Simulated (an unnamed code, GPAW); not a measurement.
# SiO (model structure): convergence and level of theory in optics

Settings are changed, step by step, from a base run on SiO (model structure). The structure is a model built here, which may or may not match a known phase. It was built so: All S replaced by O and Sn replaced by Si in the Cmcm structure of SnS. The cell is first relaxed with the unnamed code.

Method: DFT, PBE, plane-wave PAW (GPAW data sets), scalar-relativistic, RPA, optical limit, in GPAW 26.7.0.

## (1) Starting point

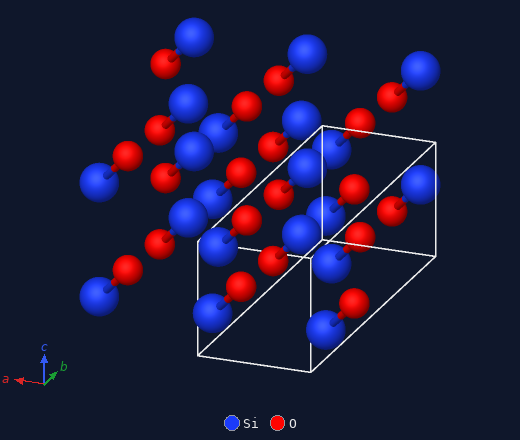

The cell as given, from a free direction (silicon blue, oxygen red). 2×1×2 cells are drawn. This picture shows the conventional cell, with its axes. Some periodic images of atoms are drawn too.

## (2) Relaxation

The structure was built or cut out here, so it is relaxed before any spectrum is computed.

This step: DFT, PBE, plane-wave PAW, default files, scalar-relativistic, relaxation (unnamed code).

input.yaml

```yaml
crystal:
  lattice:
    - [1.56145, -4.32146721, 0.0]
    - [1.56145, 4.32146721, 0.0]
    - [0.0, 0.0, 3.1447332]
  atoms:
    - { symbol: Si, position: [0.12, 0.88, 0.75] }
    - { symbol: Si, position: [0.88, 0.12, 0.25] }
    - { symbol: O, position: [0.349, 0.651, 0.75] }
    - { symbol: O, position: [0.651, 0.349, 0.25] }
kpoints:
  mp_grid: { grid: [8, 8, 7] }
scf:
  occupations: { method: fermi_dirac, width: 0.05 }
hamiltonian:
  xc: pbe
output:
  forces: true
  stress: true
  write_density: true
  write_potential: true
  elf: true
  volumetric_format: npy
relax:
  f_tol: 0.02
  max_steps: 50
  cell: {}
```

The run is started by

```bash
$ dft run input.yaml --threads 1 --pin off --max-ram 4096MiB --backend cpu --events-out ev --progress --plain --runs-dir out
```

Numbers of over 12 decimals in the logs are rounded to 6 here.

The log of the run:

```text
Engine: dft, x86_64-unknown-linux-gnu
Pseudopotentials: kind: paw
Pseudopotential: Si, paw, valence charge 4, recommended cutoff 420 eV (normal), Si.paw
Pseudopotential: O, paw, valence charge 6, recommended cutoff 420 eV (normal), O.paw
Functional definition: PBE
  parameter kappa = 0.804
  parameter beta = 0.066725
  exchange = pbe_x(kappa = kappa, mu = beta*pi^2/3)
[...]
cell:  # Å, volume = 61.5310 Å³
    - [1.583578, -6.094183, -2.4190728543803092e-18]
    - [1.583578, 6.094183, -2.4190728543802414e-18]
    - [-4.871970744108632e-18, 0, 3.187933]
  atoms:
    - { symbol: Si, position: [0.158088, 0.841912, 0.750000] }
    - { symbol: Si, position: [0.841912, 0.158088, 0.250000] }
    - { symbol: O, position: [0.301991, 0.698009, 0.750000] }
    - { symbol: O, position: [0.698009, 0.301991, 0.250000] }
[key lines of the parts left out:]
SCF converged after 6 iterations
Free energy (F): -2405.053988 eV
Fermi energy:    5.836607 eV
P = ⅓ Tr σ = 0.0125 GPa (0.125 kbar)
```

Wall time 96 s (1 thread of Intel Xeon Platinum 8488C (Sapphire Rapids), shared host); peak memory 0.48 GiB.

The steps of the relaxation (22 of 41):

```tsv
step	energy less that of the first step (eV)	largest force component (eV/Å)	pressure (GPa)	volume (Å³)
1	0.0000	2.3291	4.62	42.44
3	-0.5993	1.0011	-1.43	44.74
5	-0.7257	0.5104	-1.98	46.65
7	-0.7445	0.0215	-0.09	46.54
9	-0.7444	0.0018	0.00	46.61
11	-0.7900	0.0621	0.39	47.36
12	-0.7909	0.0339	0.19	48.74
14	-0.7630	0.2528	-0.11	54.24
16	-0.7774	0.0328	-0.23	53.28
18	-0.7822	0.0059	-0.04	52.75
20*	-0.8312	0.0160	0.62	52.73
22	-0.8399	0.0230	0.30	55.93
24	-0.8385	0.0120	0.02	56.32
26*	-0.8601	0.0131	0.24	56.51
28	-0.8599	0.0067	-0.01	58.65
30*	-0.8689	0.0068	0.10	58.86
31	-0.8677	0.0168	0.04	59.87
33	-0.8667	0.0009	0.00	60.26
35	-0.8708	0.0020	0.03	60.63
37	-0.8697	0.0004	0.00	61.07
39	-0.8715	0.0017	0.01	61.33
41*	-0.8722	0.0010	0.01	61.53
```

Relaxation steps marked * repeat the geometry before them on a plane-wave basis chosen anew for their cell, so energy and pressure can jump there. Other such steps can lie between the rows shown. Relaxation steps 14, 23 were tried and not accepted.

Forces are held to the 8 operations that the run works with; a distortion that breaks them can't arise in this run.

```tsv
cell as run	before	after	change
a (Å)	4.595	6.297	+37.0 %
b (Å)	4.595	6.297	+37.0 %
c (Å)	3.145	3.188	+1.4 %
γ (°)	140.27	150.87	+7.6 %
volume (Å³/atom)	10.61	15.38	+45.0 %
```

The atoms that moved most (Å, as changes of fractional coordinates times the final cell):

```tsv
atom	dx	dy	dz	length
O3	0.000	0.573	0.000	0.573
O4	0.000	-0.573	0.000	0.573
Si1	0.000	-0.464	0.000	0.464
Si2	0.000	0.464	0.000	0.464
```

The relaxed structure:

```
Si O
1.0
     1.58358   -6.09418    0.00000
     1.58358    6.09418    0.00000
     0.00000    0.00000    3.18793
Si O
2 2
Direct
  0.15809 0.84191 0.75000
  0.84191 0.15809 0.25000
  0.30199 0.69801 0.75000
  0.69801 0.30199 0.25000
```

The relaxation ends with a largest force component of 0.0010 eV/Å and a pressure of 0.01 GPa.

## (3) Ground state

The self-consistent density comes first; it also tells whether there is a gap, which decides the occupations and the need for a Drude term.

This step: DFT, PBE, plane-wave PAW (GPAW data sets), scalar-relativistic, ground state (GPAW 26.7.0).

gs.py

```python
from ase import Atoms
from ase.dft.bandgap import bandgap
from gpaw import GPAW, PW, FermiDirac

atoms = Atoms(['Si', 'Si', 'O', 'O'],
              cell=[[1.583578270700, -6.094183099900, 0.000000000000],
                    [1.583578270700, 6.094183099900, 0.000000000000],
                    [0.000000000000, 0.000000000000, 3.187932869500]],
              scaled_positions=[[0.158087786300, 0.841912213700, 0.750000000000],
                                [0.841912213700, 0.158087786300, 0.250000000000],
                                [0.301990761800, 0.698009238200, 0.750000000000],
                                [0.698009238200, 0.301990761800, 0.250000000000]],
              pbc=[True, True, True])
atoms.calc = GPAW(mode=PW(500), xc='PBE', kpts={'size': (7, 7, 7), 'gamma': True},
                  occupations=FermiDirac(0.05), maxiter=150, txt='gs.txt')
print('energy (eV)', atoms.get_potential_energy())
print('Fermi level (eV)', atoms.calc.get_fermi_level())
print('valence electrons', atoms.calc.get_number_of_electrons())
print('gap (eV)', bandgap(atoms.calc, output=None)[0])
print('direct gap (eV)', bandgap(atoms.calc, direct=True, output=None)[0])
atoms.calc.write('gs.gpw')
```

The run is started by

```bash
$ OMP_NUM_THREADS=1 python gs.py
```

The log of the run:

```text
__  _  _
 | _ |_)|_||  |
 |__||  | ||/\| - 26.7.0

Versions:
  Python: 3.12.14
  ASE:    3.29.0
  Numpy:  2.5.5
  Scipy:  1.18.1
  Libxc:  7.0.0

Input parameters:
  mode=PW(ecut=500.0),
  kpts=MonkhorstPack(size=(7, 7, 7), gamma=True),
  maxiter=150,
  occupations=Occupations(name='fermi-dirac', width=0.05, fixmagmom=False),
  xc=XC(name='PBE')

Diagonalizing LCAO Hamiltonian
Converting LCAO to pw mode

[...]
|         14 |        11.876 |     0.000 |
|         15 |        12.309 |     0.000 |

Gap: 1.795 eV
Transition (v -> c):
  (s=0, k=20, n=9, [0.14, 0.14, 0.29]) -> (s=0, k=46, n=10, [0.29, 0.14, 0.00])
Direct/indirect transitions are different
Direct gap: 2.153 eV
Transition at: (s=0, k=78, n=9, [0.43, 0.00, 0.00])

--- standard output ---
energy (eV) -23.807867
Fermi level (eV) 4.805526
valence electrons 20.0
gap (eV) 1.794646
direct gap (eV) 2.152580
[key lines of the parts left out:]
Converged in 9 steps
Free energy:     -23.807867
dipole moment: (-0.000004, 0.000000, -0.000004)  # |e|*Ang
```

Read-outs, printed or worked out from the files:

```
energy                 : -23.81 eV
Fermi energy           : 4.806 eV
gap on the k-mesh      : 1.795 eV
direct gap on the mesh : 2.153 eV
electrons              : 20
```

There is a gap, 1.79 eV on this mesh (points off the mesh can give less), so no carriers' term is needed.

## (4) Bands for the response

At the fixed density, many empty bands are solved on the mesh of the response, since the spectrum sums over them.

This step: DFT, PBE, plane-wave PAW (GPAW data sets), scalar-relativistic, bands at fixed density (GPAW 26.7.0).

nscf.py

```python
from ase.dft.bandgap import bandgap
from gpaw import GPAW, FermiDirac

calc = GPAW('gs.gpw').fixed_density(kpts={'size': (8, 8, 8), 'gamma': True}, nbands=47, convergence={'bands': 41},
                                    occupations=FermiDirac(0.001), txt='nscf.txt')
print('gap (eV)', bandgap(calc, output=None)[0])
print('direct gap (eV)', bandgap(calc, direct=True, output=None)[0])
print('top band over the Fermi level (eV)', min(calc.get_eigenvalues(kpt=k)[40] for k in range(len(calc.get_ibz_k_points()))) - calc.get_fermi_level())
calc.write('full.gpw', mode='all')
```

The run is started by

```bash
$ OMP_NUM_THREADS=1 python nscf.py
```

The log of the run:

```text
Diagonalizing LCAO Hamiltonian
Converting LCAO to pw mode
convergence criteria:
- Maximum integral of absolute [eigenst]ate change: 4e-08 eV^2 / valence electron
maximum number of iterations: 150

SCF iterations
|iter     |      energy | eigst |  dens |
|iter:   1||             | +3.58 |       |
|iter:   2||             | +2.27 |       |
|iter:   3||             | +1.29 |       |
[...]
|iter:  12||             | -6.45 |       |
|iter:  13||             | -7.01 |       |
|iter:  14||             | -7.58c|       |
SCF steps: 14
  __  _  _
 | _ |_)|_||  |
 |__||  | ||/\| - 26.7.0

Versions:
  Python: 3.12.14
  ASE:    3.29.0
  Numpy:  2.5.5
  Scipy:  1.18.1
  Libxc:  7.0.0

Input parameters:
  mode=PW(ecut=500.0),
  convergence={'bands': 41},
  gpts=array([35, 35, 18]),
  kpts=MonkhorstPack(size=(8, 8, 8), gamma=True),
  maxiter=150,
  nbands=47,
  occupations=Occupations(name='fermi-dirac', width=0.001, fixmagmom=False),
  parallel={},
  xc=XC(name='PBE')

--- standard output ---
gap (eV) 1.839586
direct gap (eV) 2.246566
top band over the Fermi level (eV) 28.751153
```

This step gave:

| Property | Result |
| --- | --- |
| gap on the k-mesh | 1.840 eV |
| direct gap on the mesh | 2.247 eV |

## (5) Dielectric function, RPA

Transitions between filled and empty bands, summed over the zone, give the optical response, so mesh, band count and broadening shape it.

The induced potential is part of this response.

This step: DFT, PBE, plane-wave PAW (GPAW data sets), scalar-relativistic, RPA, optical limit (GPAW 26.7.0).

df.py

```python
from gpaw.response.df import DielectricFunction

df = DielectricFunction('full.gpw', frequencies={'type': 'nonlinear', 'domega0': 0.03, 'omega2': 8},
                        ecut=80,
                        eta=0.1,
                        nbands=41,
                        txt='df.txt')
for direction in ['x', 'y', 'z']:
    df.get_dielectric_function(xc='RPA', direction=direction, filename=f'df_{direction}.csv')
```

The run is started by

```bash
$ OMP_NUM_THREADS=1 python df.py
```

The log of the run:

```text
Using integrator: PointIntegrator
NonLinearFrequencyDescriptor(from 0.000 to 54.791 eV, 477 points)
Nonperiodic BCs:  [False False False]
Using integrator: PointIntegrator
NonLinearFrequencyDescriptor(from 0.000 to 54.791 eV, 477 points)
Nonperiodic BCs:  [False False False]

Calculating chi0 body with:
    Ground state adapter containing:
    Number of spins: 1
    Number of kpoints: 512
    Number of irreducible kpoints: 150
    Number of completely occupied states: 10
    Number of partially occupied states: 10

    Linear response parametrization:
    q_c: [0.0, 0.0, 0.0]
[...]
Calculating chi0 optical extensions with:
    Ground state adapter containing:
    Number of spins: 1
    Number of kpoints: 512
    Number of irreducible kpoints: 150
    Number of completely occupied states: 10
    Number of partially occupied states: 10

    Linear response parametrization:
    Number of frequency points: 477
    Planewave cutoff: 80.0
    Number of bands: 41
    Number of planewaves: 115
    Broadening (eta): 0.1
Integrating chi0 head and wings.

Symmetries of q_c:
    Direct symmetries (Uq -> q): 4
    Indirect symmetries (TUq -> q): 0
In total 4 allowed symmetries.

150 groups of equivalent kpoints. 70.703125% reduction.

Integral kind: spectral function wings
```

Numbers from this step:

| Property | Result |
| --- | --- |
| electronic dielectric constant ε∞, mean over x, y and z (by symmetry where fewer were run) | 6.122 |
| centre of weight of the strongest loss peak in the window | 19.31 eV |

The Im ε has structure finer than the step of the table below, so its rows give means over 1 eV, whole bins alone (the curve runs from 0 to 25.0 eV). Peaks (eV: height): E ∥ x 3.1: 13.8, 6.1: 13.3, 10.9: 3.87; E ∥ y 3.1: 2.7, 4.2: 3.32, 5.7: 8.10, 6.7: 4.25, 10.0: 2.61; E ∥ z 3.2: 15.6, 5.9: 12.7.

Sum at mesh points, not converged in k; values under the direct gap are tails of Lorentzian lines. Im ε against photon energy; means over each step:

```tsv
photon energy (eV)	E ∥ x	E ∥ y	E ∥ z
1	0.103	0.0232	0.108
2	1.28	0.121	1.53
3	8.73	1.40	8.82
4	5.15	2.33	5.06
5	3.26	2.44	3.59
6	10.4	4.71	10.8
7	6.01	2.79	5.72
8	1.86	1.90	1.95
9	2.38	1.90	2.30
10	2.55	2.11	2.57
11	2.77	1.45	2.56
12	1.32	1.55	1.44
13	0.959	1.66	0.939
14	1.15	1.44	1.06
15	0.787	0.866	0.713
16	0.728	0.963	0.802
17	0.709	1.08	0.713
18	0.600	1.04	0.567
19	0.497	0.757	0.481
20	0.322	0.544	0.320
21	0.254	0.485	0.283
22	0.259	0.466	0.262
23	0.259	0.541	0.263
24	0.223	0.483	0.216
```

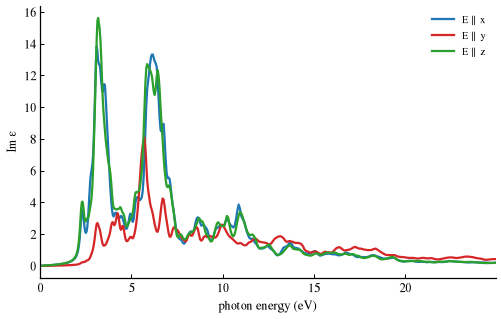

Im ε against photon energy.

## (6) Long-range kernel, α = 0.5 with scissors of 1 eV

A model kernel that shifts strength to the edge, as excitons do.

This step: DFT, PBE, plane-wave PAW (GPAW data sets), scalar-relativistic, linear-response TDDFT with the long-range kernel, α = 0.5, optical limit (GPAW 26.7.0).

df.py

```python
from gpaw.response.df import DielectricFunction

df = DielectricFunction('full.gpw', frequencies={'type': 'nonlinear', 'domega0': 0.03, 'omega2': 8},
                        ecut=80,
                        eta=0.1,
                        nbands=41,
                        eshift=1,
                        txt='df.txt')
for direction in ['x']:
    df.get_dielectric_function(xc='LR0.5', direction=direction, filename=f'df_{direction}.csv')
```

The run is started by

```bash
$ OMP_NUM_THREADS=1 python df.py
```

The log of the run:

```text
Using integrator: PointIntegrator
NonLinearFrequencyDescriptor(from 0.000 to 54.791 eV, 477 points)
Nonperiodic BCs:  [False False False]
Using integrator: PointIntegrator
NonLinearFrequencyDescriptor(from 0.000 to 54.791 eV, 477 points)
Nonperiodic BCs:  [False False False]

Calculating chi0 body with:
    Ground state adapter containing:
    Number of spins: 1
    Number of kpoints: 512
    Number of irreducible kpoints: 150
    Number of completely occupied states: 10
    Number of partially occupied states: 10

    Linear response parametrization:
    q_c: [0.0, 0.0, 0.0]
[...]
Calculating chi0 optical extensions with:
    Ground state adapter containing:
    Number of spins: 1
    Number of kpoints: 512
    Number of irreducible kpoints: 150
    Number of completely occupied states: 10
    Number of partially occupied states: 10

    Linear response parametrization:
    Number of frequency points: 477
    Planewave cutoff: 80.0
    Number of bands: 41
    Number of planewaves: 115
    Broadening (eta): 0.1
Integrating chi0 head and wings.

Symmetries of q_c:
    Direct symmetries (Uq -> q): 4
    Indirect symmetries (TUq -> q): 0
In total 4 allowed symmetries.

150 groups of equivalent kpoints. 70.703125% reduction.

Integral kind: spectral function wings
```

This step gave:

```
electronic dielectric constant ε∞ along x                 : 7.457
centre of weight of the strongest loss peak in the window : 20.35 eV
```

The Im ε has structure finer than the step of the table below, so its rows give means over 1 eV, whole bins alone (the curve runs from 0 to 25.0 eV). Peaks (eV: height): base run 3.1: 13.8, 6.1: 13.3, 10.9: 3.87; long-range kernel, α = 0.5 with scissors of 1 eV 3.3: 8.32, 4.0: 24.6, 6.8: 16.5.

The runs together. The Im ε by photon energy; means over each step:

```tsv
photon energy (eV)	base run	long-range kernel, α = 0.5 with scissors of 1 eV
1	0.103	0.0671
2	1.28	0.224
3	8.73	3.09
4	5.15	15.0
5	3.26	4.71
6	10.4	4.65
7	6.01	11.5
8	1.86	4.01
9	2.38	1.62
10	2.55	2.14
11	2.77	2.39
12	1.32	2.42
13	0.959	1.14
14	1.15	0.876
15	0.787	1.05
16	0.728	0.727
17	0.709	0.679
18	0.600	0.661
19	0.497	0.561
20	0.322	0.464
21	0.254	0.302
22	0.259	0.241
23	0.259	0.249
24	0.223	0.249
```

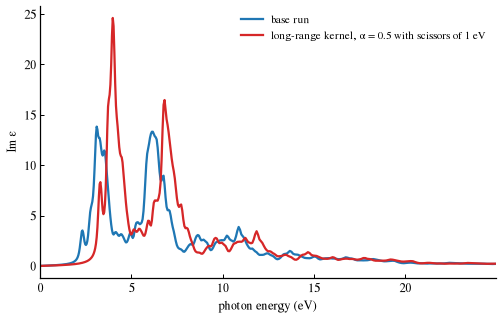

Im ε against photon energy.

ε∞ along x goes from 7.19 to 7.46 and the centre of weight of the strongest loss peak goes from 19.3 to 20.4 eV. Kernel and scissors change together here, so their effects are mixed.

## (7) Local-field cutoff, 130 eV

Local fields come from the short-wavelength part of the response; the cutoff sets how many plane waves describe it.

This step: DFT, PBE, plane-wave PAW (GPAW data sets), scalar-relativistic, RPA, optical limit (GPAW 26.7.0).

df.py

```python
from gpaw.response.df import DielectricFunction

df = DielectricFunction('full.gpw', frequencies={'type': 'nonlinear', 'domega0': 0.03, 'omega2': 8},
                        ecut=130,
                        eta=0.1,
                        nbands=41,
                        txt='df.txt')
for direction in ['z']:
    df.get_dielectric_function(xc='RPA', direction=direction, filename=f'df_{direction}.csv')
```

The run is started by

```bash
$ OMP_NUM_THREADS=1 python df.py
```

The log of the run:

```text
Using integrator: PointIntegrator
NonLinearFrequencyDescriptor(from 0.000 to 54.791 eV, 477 points)
Nonperiodic BCs:  [False False False]
Using integrator: PointIntegrator
NonLinearFrequencyDescriptor(from 0.000 to 54.791 eV, 477 points)
Nonperiodic BCs:  [False False False]

Calculating chi0 body with:
    Ground state adapter containing:
    Number of spins: 1
    Number of kpoints: 512
    Number of irreducible kpoints: 150
    Number of completely occupied states: 10
    Number of partially occupied states: 10

    Linear response parametrization:
    q_c: [0.0, 0.0, 0.0]
[...]
Calculating chi0 optical extensions with:
    Ground state adapter containing:
    Number of spins: 1
    Number of kpoints: 512
    Number of irreducible kpoints: 150
    Number of completely occupied states: 10
    Number of partially occupied states: 10

    Linear response parametrization:
    Number of frequency points: 477
    Planewave cutoff: 130.0
    Number of bands: 41
    Number of planewaves: 201
    Broadening (eta): 0.1
Integrating chi0 head and wings.

Symmetries of q_c:
    Direct symmetries (Uq -> q): 4
    Indirect symmetries (TUq -> q): 0
In total 4 allowed symmetries.

150 groups of equivalent kpoints. 70.703125% reduction.

Integral kind: spectral function wings
```

Read-outs, printed or worked out from the files:

```
centre of weight of the main loss peak, E along z : 19.14 eV
electronic dielectric constant ε∞ along z         : 7.204
```

[end of part 1 of 2]

[Machine, clock and banner lines and Python warnings are left out of the logs.]

[Logs are printed without paths, hosts, clocks, repeated set-up lines and the standing remarks that a program may print on its own settings, such as how far it seeks lower states.]

[Hosts, paths, dates, database ids (printed as entryN), source tags and the programs' standing remarks are cut or masked in the printed files.]
